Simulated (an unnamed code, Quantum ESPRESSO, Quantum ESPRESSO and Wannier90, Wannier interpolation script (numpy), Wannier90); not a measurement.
# FePt: intrinsic Hall effects

Aim: the intrinsic anomalous Hall and Nernst conductivities of FePt, and how far they are converged.

Main program and level: Quantum ESPRESSO and Wannier90; PBE, plane waves, spinors with spin–orbit coupling; Wannier interpolation.

**What experiment says.** Anomalous Hall conductivity: 1267 S/cm in size; the part that does not scale with the conductivity (intrinsic and side jump) in epitaxial L1₀ films, from K. M. Seemann et al., arXiv:0811.1258 (2008).

Report form: the programs' logs are mostly left out.

### 1. Starting point

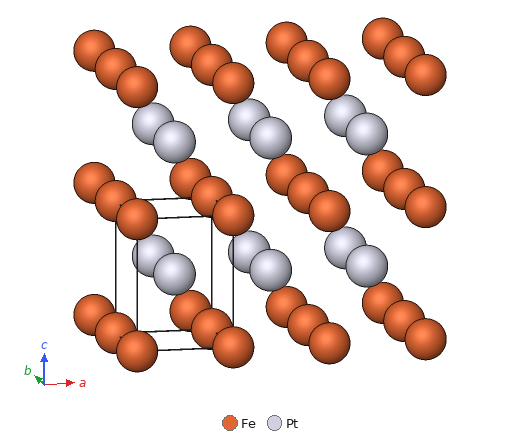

Start, viewed slightly off an axis; iron orange, platinum light grey. 3×2×2 cells are drawn. Some periodic images of atoms are drawn too.

The cell is taken from the Crystallography Open Database. 

### 2. Self-consistent run

Anomalous and spin Hall currents need spin–orbit coupling here, so the states are spinors from the start. The run fixes the density and the energy scale for the windows of the Wannier step. With the coupling on, the direction of the moments lowers the symmetry and decides which components may be finite.

Starting order: parallel moments, majority spin along (0.00, 0.00, 1.00).

File scf.in:

```
&control
  calculation = 'scf', prefix = 'w', outdir = './tmp', pseudo_dir = './pseudo'
/
&system
  ibrav = 0, nat = 2, ntyp = 2
  ecutwfc = 77
  occupations = 'smearing', smearing = 'fd', degauss = 0.003675
  nbnd = 55
  noncolin = .true., lspinorb = .true.
  starting_magnetization(1) = 0.262, angle1(1) = 0.0000, angle2(1) = 0.0000
/
&electrons
  conv_thr = 1e-09, mixing_beta = 0.4, mixing_mode = 'plain', electron_maxstep = 100
/
CELL_PARAMETERS angstrom
 2.72350000 0.00000000 0.00000000
 0.00000000 2.72350000 0.00000000
 0.00000000 0.00000000 3.72000000
ATOMIC_SPECIES
 Fe 1.0 Fe.upf
 Pt 1.0 Pt.upf
ATOMIC_POSITIONS crystal
 Fe 0.00000000 0.00000000 0.00000000
 Pt 0.50000000 0.50000000 0.50000000
K_POINTS automatic
 8 8 6 0 0 0
```

Launch:

```bash
$ OMP_NUM_THREADS=1 mpirun -n 16 pw.x -nk 8 -in scf.in > scf.out
```

Wall time 23 s (16 MPI ranks of Intel Xeon 6975P-C (Granite Rapids), shared host).

This step gave:

```
Fermi energy           : 20.69 eV
magnetization          : 0, 0, 3.36 μB
absolute magnetization : 3.54 μB
```

Spin moment in the sphere by atom:

```tsv
atom	x (μB)	y (μB)	z (μB)	size
Fe1	0.00	0.00	3.03	3.03
Pt2	0.00	0.00	0.40	0.40
```

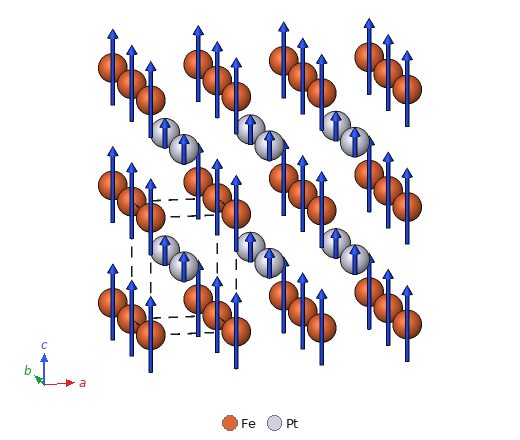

Spin moment in the sphere as arrows, the longest 3.03 μB. Each arrow also spans its atom, so small moments look longer than they are. 3×2×2 cells are drawn. Some periodic images of atoms are drawn too.

The run ends ferromagnetic, in the typed pattern.

### 3. States along a path

A path that lies mostly off the mesh serves as the test of the interpolation.

File bands.in:

```
&control
  calculation = 'bands', prefix = 'w', outdir = './tmp', pseudo_dir = './pseudo', verbosity = 'low'
/
&system
  ibrav = 0, nat = 2, ntyp = 2
  ecutwfc = 77
  occupations = 'smearing', smearing = 'fd', degauss = 0.003675
  nbnd = 55
  noncolin = .true., lspinorb = .true.
  starting_magnetization(1) = 0.262, angle1(1) = 0.0000, angle2(1) = 0.0000
/
&electrons
  conv_thr = 1e-09, mixing_beta = 0.4, mixing_mode = 'plain', electron_maxstep = 100, diago_full_acc = .true.
/
CELL_PARAMETERS angstrom
 2.72350000 0.00000000 0.00000000
 0.00000000 2.72350000 0.00000000
 0.00000000 0.00000000 3.72000000
ATOMIC_SPECIES
 Fe 1.0 Fe.upf
 Pt 1.0 Pt.upf
ATOMIC_POSITIONS crystal
 Fe 0.00000000 0.00000000 0.00000000
 Pt 0.50000000 0.50000000 0.50000000
K_POINTS crystal_b
6
 0.00000000 0.00000000 0.00000000 10
 0.00000000 0.50000000 0.00000000 10
 0.50000000 0.50000000 0.00000000 10
 0.00000000 0.00000000 0.00000000 10
 0.00000000 0.00000000 0.50000000 10
 0.00000000 0.50000000 0.50000000 10
```

Launch:

```bash
$ OMP_NUM_THREADS=1 mpirun -n 16 pw.x -nk 8 -in bands.in > bands.out
```

Elapsed: 8.3 s, on 16 MPI ranks.

### 4. Non-self-consistent run

This interface needs every point of a uniform mesh, without symmetry, and many empty states for the outer window.

File nscf.in:

```
&control
  calculation = 'nscf', prefix = 'w', outdir = './tmp', pseudo_dir = './pseudo', verbosity = 'low'
/
&system
  ibrav = 0, nat = 2, ntyp = 2
  ecutwfc = 77
  occupations = 'smearing', smearing = 'fd', degauss = 0.003675
  nbnd = 90
  noncolin = .true., lspinorb = .true.
  starting_magnetization(1) = 0.262, angle1(1) = 0.0000, angle2(1) = 0.0000
  nosym = .true., noinv = .true.
/
&electrons
  conv_thr = 1e-09, mixing_beta = 0.4, mixing_mode = 'plain', electron_maxstep = 100, diago_full_acc = .true.
/
CELL_PARAMETERS angstrom
 2.72350000 0.00000000 0.00000000
 0.00000000 2.72350000 0.00000000
 0.00000000 0.00000000 3.72000000
ATOMIC_SPECIES
 Fe 1.0 Fe.upf
 Pt 1.0 Pt.upf
ATOMIC_POSITIONS crystal
 Fe 0.00000000 0.00000000 0.00000000
 Pt 0.50000000 0.50000000 0.50000000
K_POINTS crystal
100
 0.0000000000 0.0000000000 0.0000000000 0.01000000
 0.0000000000 0.0000000000 0.2500000000 0.01000000
 0.0000000000 0.0000000000 0.5000000000 0.01000000
 ... (the rest of the uniform mesh)
```

Launch:

```bash
$ OMP_NUM_THREADS=1 mpirun -n 16 pw.x -nk 8 -in nscf.in > nscf.out
```

Run time: 29 s. Hardware: 16 MPI ranks; 7.7 min of CPU time.

### 5. The interface to Wannier90

Overlaps between neighbouring points give spreads and the position operator; the spin matrices serve the spin current.

File pw2wan.in:

```
&inputpp
  outdir = './tmp', prefix = 'w', seedname = 'w'
  write_mmn = .true., write_amn = .true., write_spn = .true., spn_formatted = .true.
/
```

Launch:

```bash
$ OMP_NUM_THREADS=1 mpirun -n 16 pw2wannier90.x -in pw2wan.in > pw2wannier90.out
```

Wall time 12 s (16 MPI ranks); 3.2 min of CPU time.

### 6. Wannier90

Wannier90 first disentangles the subspace, then fixes the gauge.

File w.win:

```
num_wann = 36
num_bands = 74
exclude_bands = 1-16
dis_win_max = 65.37
dis_froz_max = 23.69
dis_num_iter = 200
dis_conv_tol = 1e-7
dis_mix_ratio = 0.8
num_iter = 200
conv_tol = 1e-6
conv_window = 4
num_print_cycles = 50
guiding_centres = true
spinors = true
spn_formatted = true
write_u_matrices = true
begin projections
f=0.000000,0.000000,0.000000:s;p;d
f=0.500000,0.500000,0.500000:s;p;d
end projections
begin unit_cell_cart
ang
 2.72350000 0.00000000 0.00000000
 0.00000000 2.72350000 0.00000000
 0.00000000 0.00000000 3.72000000
end unit_cell_cart
begin atoms_frac
Fe 0.00000000 0.00000000 0.00000000
Pt 0.50000000 0.50000000 0.50000000
end atoms_frac
mp_grid = 5 5 4
begin kpoints
 0.0000000000 0.0000000000 0.0000000000
 0.0000000000 0.0000000000 0.2500000000
 0.0000000000 0.0000000000 0.5000000000
 ... (the rest of the uniform mesh)
end kpoints
```

Launch:

```bash
$ OMP_NUM_THREADS=1 mpirun -n 16 wannier90.x w > wannier90.out
```

This step gave:

```
gauge-invariant spread : 24.16 Å²
diagonal spread        : 0.007108 Å²
off-diagonal spread    : 6.503 Å²
total spread           : 30.67 Å²
```

### 7. Check of the interpolation

Before any sum the model is held against the path.

File w.win:

```
(the same file with)
geninterp = true
```

Launch:

```bash
$ OMP_NUM_THREADS=1 postw90.x w > geninterp.out
```

Wannier model against the run's bands. Electronic bands along the path, in eV, zero at the Fermi level; # counts the bands kept:

```tsv
point	#15	#16	#17	#18	#19	#20	#21	#22
Γ	-0.69	-0.55	-0.45	-0.07	0.77	1.73	1.86	1.97
X	-1.46	-1.24	-1.12	-0.78	0.04	0.67	0.87	2.11
M	1.02	1.18	1.25	1.39	1.87	1.88	1.91	2.04
Γ	-0.69	-0.55	-0.45	-0.07	0.77	1.73	1.86	1.97
Z	-1.86	-1.80	-1.75	-1.33	-0.61	-0.40	0.31	0.55
R	-0.96	-0.49	-0.44	-0.21	-0.20	-0.16	0.99	1.69
```

The same for DFT:

```tsv
point	#15	#16	#17	#18	#19	#20	#21	#22
Γ	-0.69	-0.55	-0.45	-0.07	0.77	1.73	1.86	1.97
X	-1.46	-1.24	-1.11	-0.80	0.04	0.67	0.87	2.09
M	0.99	1.03	1.12	1.41	1.87	1.88	1.89	1.92
Γ	-0.69	-0.55	-0.45	-0.07	0.77	1.73	1.86	1.97
Z	-1.86	-1.80	-1.75	-1.33	-0.61	-0.40	0.31	0.55
R	-0.99	-0.49	-0.44	-0.21	-0.20	-0.19	0.99	1.70
```

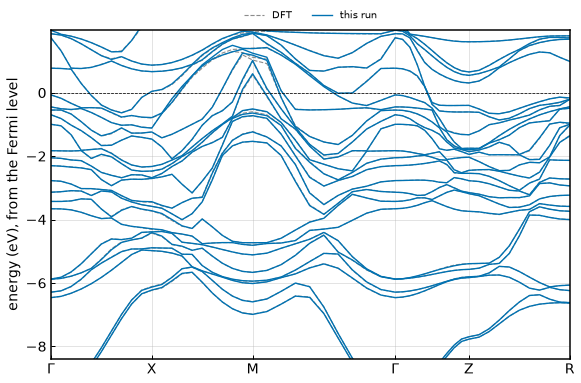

Electronic bands along the path; dashed: DFT.

Read from the output:

| Quantity | Value |
| --- | --- |
| miss along the path near the Fermi energy, r.m.s. | 0.0146 eV |
| miss along the path near the Fermi energy, largest | 0.131 eV |

### 8. Hall conductivity by postw90

postw90 sums the same curvature point by point at zero temperature, here on a coarse mesh as a check of size and sign.

File w.win:

```
(the same file with)
berry = true
berry_task = ahc
berry_kmesh = 45 45 36
berry_curv_adpt_kmesh = 3
berry_curv_adpt_kmesh_thresh = 200
fermi_energy_min = 19.6895
fermi_energy_max = 21.6895
fermi_energy_step = 0.1
```

Launch:

```bash
$ OMP_NUM_THREADS=1 mpirun -n 16 postw90.x w > ahc.out
```

T = 0 K, mesh [45, 45, 36]. Anomalous Hall conductivity against shift of the Fermi energy, zero at the Fermi energy typed for the model:

```tsv
shift of the Fermi energy (eV)	yz (S/cm)	zx (S/cm)	xy (S/cm)
-1.000	13.5	1.1	-1580
-0.900	12.2	24.8	-1456
-0.800	17.6	-22.3	-1740
-0.700	5.2	-20.9	-2052
-0.600	-7.2	8.7	-1887
-0.500	-5.4	-12.9	-2316
-0.400	3.8	14.6	-1358
-0.300	-17.9	17.6	-1091
-0.200	-1.6	-12.2	-1108
-0.100	10.1	20.1	-984
0.000	5.1	2.2	-892
0.100	1.1	0.7	-804
0.200	-3.3	-2.9	-691
0.300	1	-4.3	-602
0.400	4.5	0	-530
0.500	3.3	8	-253
0.600	34.8	2.9	202
0.700	46.6	-6.2	-111
0.800	89	5.6	-12.3
0.900	-8.1	1.9	-14.1
1.000	-1.9	-8.2	-159
```

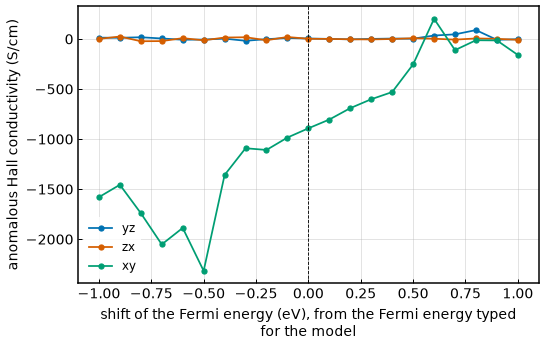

Anomalous Hall conductivity against shift of the Fermi energy.

The scan is centred on the Fermi energy typed for the model. At zero temperature and on this coarse mesh it is a rough check: at zero shift it gives (5, 2, -892) S/cm, and the dense sum at 300 K, made further on, gives (0, 0, -838) at a Fermi energy moved by +61 meV.

### 9. Sums over the zone

The Berry curvature peaks sharply where spin–orbit coupling splits states near the Fermi energy, so the sum is repeated on finer meshes, and a temperature smooths the occupation step.

A script takes Wannier90's subspace and gauge as they are, with no iterations of its own, and reads the exact spin matrices. Pairs of states closer than 0.02 eV are damped in the spin and orbital sums (the key broadening serves the optics alone). Meshes are rounded to multiples of the Wannier mesh, and the results are averaged over the point group, which imposes its zeros and equalities. Vectors are given as (σ_yz, σ_zx, σ_xy). The axis is that of the majority spin, which the programs print as a positive magnetization (up less down electrons); the magnetic moment of electrons points against their spin, so papers that count along it give the other sign.

File berry.in:

```
seed = w
model = wannier90
reduce_mesh = true
fermi_energy = 20.68950
temperature = 300
threads = 16
electrons = 18
moments = 0.000 -0.000 3.030  -0.000 -0.000 0.396
meshes = 35 35 28  75 75 60  110 110 88
outer_window = 10.87 65.37
frozen_window = 10.87 23.69
broadening = 0.1
plane = -0.5 -0.5 -0.0  1 0 0  0 1 0
plane_points = 61
node_window = 0.2
node_mesh = 14
```

Launch:

```bash
$ python berry.py berry.in
```

It took 43 s on 16 threads; peak memory 0.51 GiB; 7.9 min of CPU time.

Counting electrons on the dense mesh moves the Fermi energy by +61 meV from the typed one; the mesh and smearing of the self-consistent run and the miss of the model all enter. All sums of the script use the moved value.

The model follows the run's bands within 1.5 eV of the Fermi energy to 15 meV r.m.s. and 131 meV at worst, inside the 50 and 400 meV that were set as limits.

On the meshes from coarse to fine the Hall conductivity along the spin axis at 300 K reads -839, -841 and -838 S/cm. The last step changes it by under 1 %, so at the Fermi energy the sum has settled for this model.

On the meshes from coarse to fine the spin Hall component z:xy at 300 K reads 342, 335 and 330 (hbar/e) S/cm. The last step changes it by about 1 %, so at the Fermi energy the sum has settled for this model.

T = 300 K, mesh [110, 110, 88]. Anomalous Hall conductivity, xy against shift of the Fermi energy, zero at the neutral filling:

```tsv
shift of the Fermi energy (eV)	anomalous Hall conductivity, xy (S/cm)
-1.4	-1359
-1.2	-1409
-1.0	-1671
-0.8	-2023
-0.6	-2099
-0.4	-1258
-0.2	-1039
0.0	-838
0.2	-688
0.4	-370
0.6	113
0.8	-69.3
1.0	205
1.2	1115
1.4	1044
```

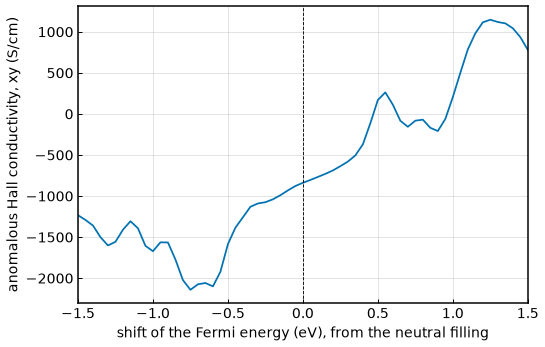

Anomalous Hall conductivity, xy against shift of the Fermi energy.

T = 300 K, mesh [110, 110, 88]. Spin Hall conductivity, z:xy against shift of the Fermi energy, zero at the neutral filling:

```tsv
shift of the Fermi energy (eV)	spin Hall conductivity, z:xy ((hbar/e) S/cm)
-1.4	858
-1.2	731
-1.0	532
-0.8	486
-0.6	899
-0.4	663
-0.2	409
0.0	330
0.2	310
0.4	350
0.6	413
0.8	470
1.0	631
1.2	648
1.4	688
```

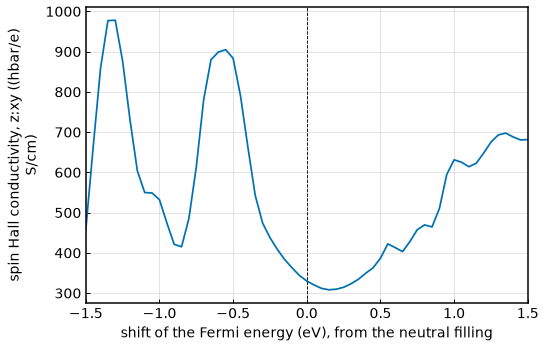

Spin Hall conductivity, z:xy, plotted against shift of the Fermi energy.

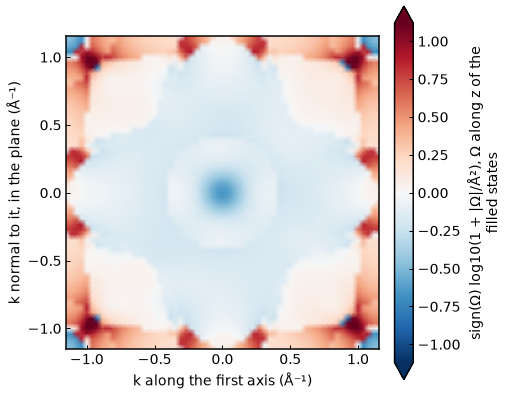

Sign(Ω) log10(1 + |Ω|/Å²), Ω along z of the filled states over k along [1.0, 0.0, 0.0] and k along [0.0, 1.0, 0.0].

Touching points found near the Fermi energy:

```tsv
k1	k2	k3	lower band of the model	E - EF (eV)	Chern number (0: line or unresolved)
-0.2389	-0.2396	-0.1493	18	0.066	0
-0.2523	0.2513	-0.1295	18	0.14	0
-0.2436	0.2467	0.1431	18	0.097	0
-0.2421	-0.2407	0.1486	18	0.073	0
0.3699	-0.4134	0	16	-0.186	0
-0.4289	0.3882	0	16	0.186	0
0	2.00e-4	-0.2021	19	0.112	1
```

Lorentzian half width 0.1 eV; sound only where both levels lie in the frozen window. Table of interband conductivity by photon energy:

```tsv
photon energy (eV)	Re xx = Re yy (S/cm)	Re zz (S/cm)	Re xy (S/cm)	Im xy (S/cm)
0.000	1402	2133	-718	0
0.500	1924	2715	-494	-183
1.000	4568	3628	-409	-252
1.500	6815	5205	-461	-455
2.000	8110	6676	-441	-489
2.500	7059	6394	18	-740
3.000	6122	6583	415	-299
3.500	5326	6267	96	117
4.000	4822	5436	-215	-122
4.500	4505	5069	-58	-362
5.000	4493	4593	26	-252
5.500	4179	4138	104	-235
6.000	3994	4025	134	-257
```

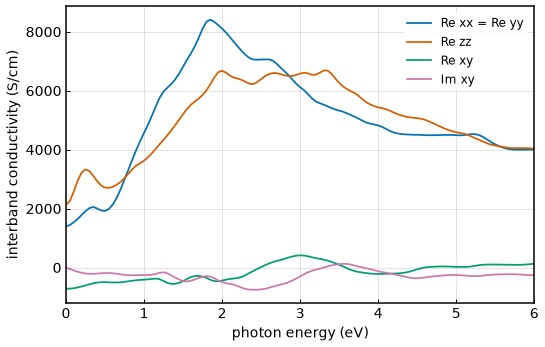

Interband conductivity against photon energy.

### 10. Spin Hall conductivity by postw90

postw90 gives one component by its own formula, as a check of size and sign.

File w.win:

```
(the same file with)
berry = true
berry_task = shc
shc_method = qiao
berry_kmesh = 45 45 36
shc_alpha = 1
shc_beta = 2
shc_gamma = 3
kubo_adpt_smr = false
kubo_smr_fixed_en_width = 0.1
fermi_energy_min = 19.6895
fermi_energy_max = 21.6895
fermi_energy_step = 0.1
```

Launch:

```bash
$ OMP_NUM_THREADS=1 mpirun -n 16 postw90.x w > shc.out
```

T = 0 K, mesh [45, 45, 36]. Table of spin Hall conductivity, z:xy by shift of the Fermi energy, zero at the Fermi energy typed for the model:

```tsv
shift of the Fermi energy (eV)	spin Hall conductivity, z:xy ((hbar/e) S/cm)
-1.000	430
-0.900	400
-0.800	411
-0.700	532
-0.600	761
-0.500	827
-0.400	728
-0.300	492
-0.200	398
-0.100	358
0.000	295
0.100	292
0.200	265
0.300	268
0.400	287
0.500	312
0.600	352
0.700	322
0.800	339
0.900	348
1.000	446
```

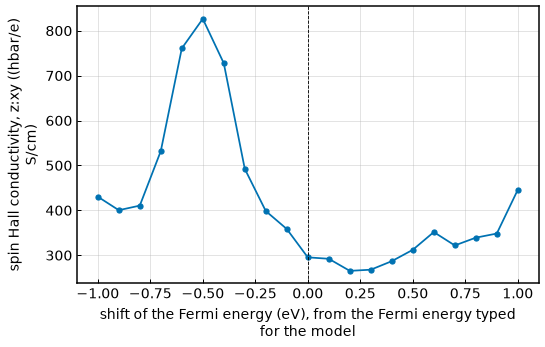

Spin Hall conductivity, z:xy, plotted against shift of the Fermi energy.

The scan is centred on the Fermi energy typed for the model. At zero temperature and on this coarse mesh it is a rough check: at zero shift it gives 295, and the dense sum at 300 K gave 330 for this component, at a Fermi energy moved by +61 meV. The two also damp close pairs of states differently (0.1 and 0.02 eV), which matters where spin–orbit splittings are that small.

### 11. A check by hand

The volume an atom is 13.80 Å³, and its cube root, d = 2.40 Å, serves as a length scale. One conductance quantum over that length gives (e²/h)/d = 3.874×10⁻⁵ S / 2.40×10⁻⁸ cm = 1614 S/cm. The computed -838 S/cm is -0.52 of that. For a sample with a resistivity of 50 μΩ cm (σ = 2×10⁴ S/cm, a value assumed for the example) the Hall angle would be -838/20000 = -4.2 %.

### 12. What came out

| Quantity | Value |
| --- | --- |
| state | ferromagnetic |
| anomalous Hall conductivity at 300 K (yz, zx, xy) | 0, 0, -838 S/cm |
| anomalous Nernst conductivity at 300 K | 0, 0, -0.53 A/(m K), in doubt |
| spin Hall conductivity z:xy (spin:current,field) at 300 K | 330 (hbar/e) S/cm |
| Wannier functions | 36, miss along the path 15 meV r.m.s. near the Fermi energy |

In words: At 300 K the intrinsic Hall conductivity along the spin axis is -838 S/cm. The spin Hall conductivity z:xy is 330 (hbar/e) S/cm. Within ±1.0 eV this spin Hall component is largest in size, about 905, with the Fermi energy shifted by -0.55 eV; away from zero shift the mesh wasn't checked. In doubt: the Nernst value (not converged in the mesh). A shift of the Fermi energy by ±0.1 eV moves the largest component between -931 and -766 S/cm. The curvature on the map reaches about 20 Å². The search found 1 touching points with a Chern number within 0.2 eV of the Fermi energy; their charges sum to +1, so the list is not whole. In the results only the spin Hall component with the spin along the moments is given; where spin–orbit splittings are small, it also hangs on the damping of close pairs (0.02 eV here). Only the intrinsic part is computed; wherever there are carriers, scattering adds side-jump and skew parts of either sign. The typed magnetic state was kept.

Computed beside measured (sizes):

```tsv
run	computed (S/cm)	measured	ratio
PBE	838	1267	0.66
```

Verdict: The last run gives 0.66 of the measured value, the right size but not more. The cited paper computes 818 S/cm itself, close to the value here, so the miss is not peculiar to this run. The measured part still holds the side jump, and samples differ; the intrinsic part is sensitive to where the functional puts states near the Fermi energy.

[Logs and program files are shortened in this print: banners, set-up blocks, solver, clock and traceback lines can be left out without a mark of their own.]

[Logs are printed without paths, hosts, clocks, repeated set-up lines and the standing remarks that a program may print on its own settings, such as how far it seeks lower states.]

[Hosts, paths, dates, database ids (printed as entryN), source tags and the programs' standing remarks are cut or masked in the printed files.]

[Where a cell is said to come from a database of computed structures, the database is the Materials Project.]

[Lattice constants of own cells that a recipe calls measured were typed without a cited source.]

[This study's Quantum ESPRESSO runs used version 7.5.]
